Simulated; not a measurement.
# Infrared spectrum of ZnS from first principles

Wurtzite-2H (ZnS) in the hexagonal space group P6₃mc, a = 3.845 Å and c = 6.306 Å. Zone-centre modes computed with PBE by linear response, at the computed lattice constants. Each line is drawn with a width of 10 cm⁻¹, chosen for the plot; the lines are those of transverse modes, and the longitudinal ones of polar modes lie higher.

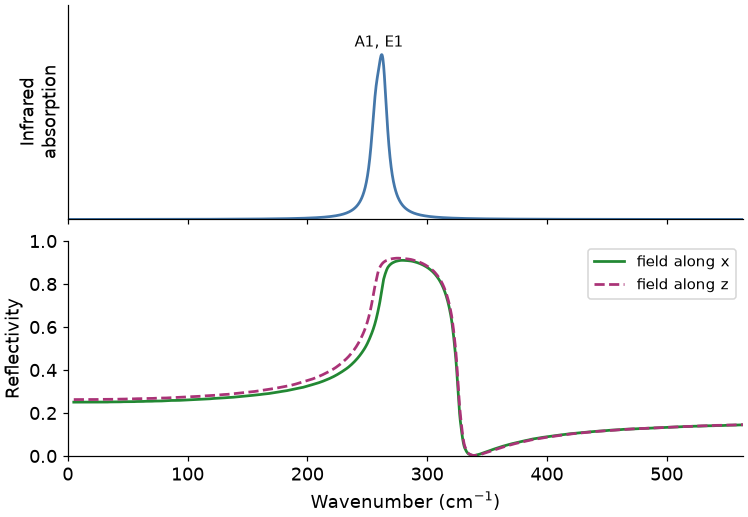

Of the 12 modes at the zone centre three are acoustic. The other 9 lie at six frequencies. The strongest infrared line is the E1 one at 262.8 cm⁻¹. With the field along x more than 80 % of the light is reflected from about 265 to 310 cm⁻¹: the reststrahlen band. The reflectivity treats each mode as an oscillator whose damping is assumed to be 2 % of its frequency.

| frequency (cm⁻¹) | modes | infrared (strongest = 100) |
| --- | --- | --- |
| 70.2 | 2 | 0 |
| 187.6 | 1 | 0 |
| 257.0 | 1 | 55 |
| 262.8 | 2 | 100 |
| 268.1 | 2 | 0 |
| 321.3 | 1 | 0 |

Measured cost: 75 s on 4 threads of Arm Neoverse V1, shared host (DFPT phonons, PBE, ZnS, 4 atoms, k-mesh 9×9×4, cutoff 420 eV).
